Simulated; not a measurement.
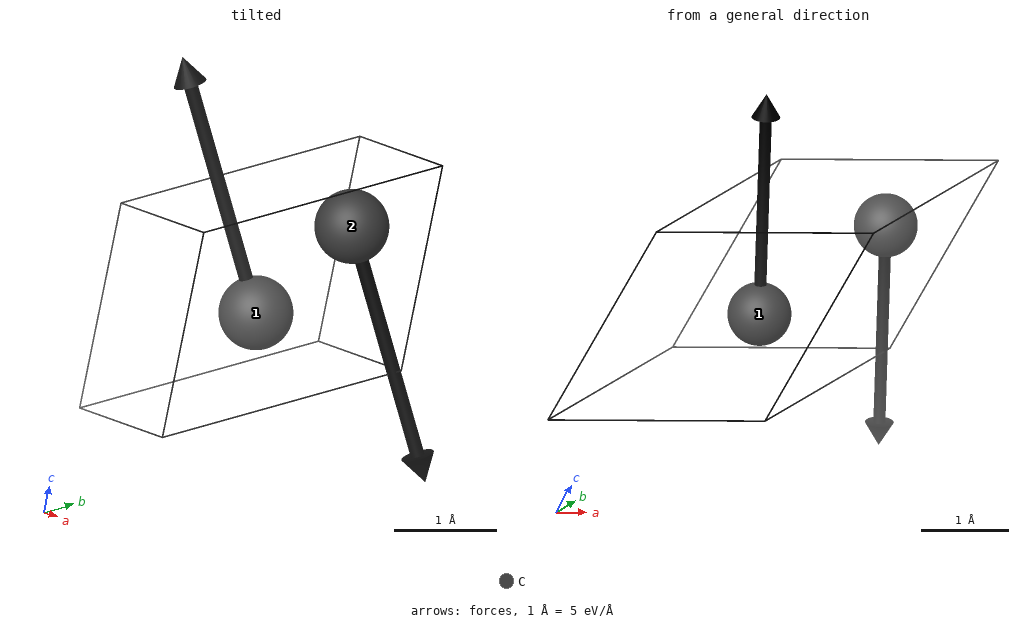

Spheres-only model, viewed slightly off an axis and from a general direction. One simulation cell is framed, with atoms on its boundary repeated. The arrows are the computed forces on the atoms.

System: C. Theory: DFT PBE, scalar-relativistic, plane waves, PAW. Numerical settings: a 420 eV plane-wave basis, k-grid 12×12×12, Gaussian smearing of 0.05 eV, no spin polarisation.

Q: Judging by the arrows, is the geometry relaxed?

A: No. The atoms still feel forces of up to about 12 eV/Å, far above a usual threshold of 0.01 to 0.03 eV/Å.

Q: Which atom has the biggest force on it?

A: C1 and C2, about 12 eV/Å.

The model was built from a structure as deposited in the Crystallography Open Database. The cell was then strained or its atoms displaced on purpose. It went into a calculation with the program.

The PBE single point behind this (2 atoms in its input) took 3.3 s of wall time on one thread of Arm Neoverse V1, with a peak memory of 0.31 GiB. The host was shared with other jobs. The program was a development build.
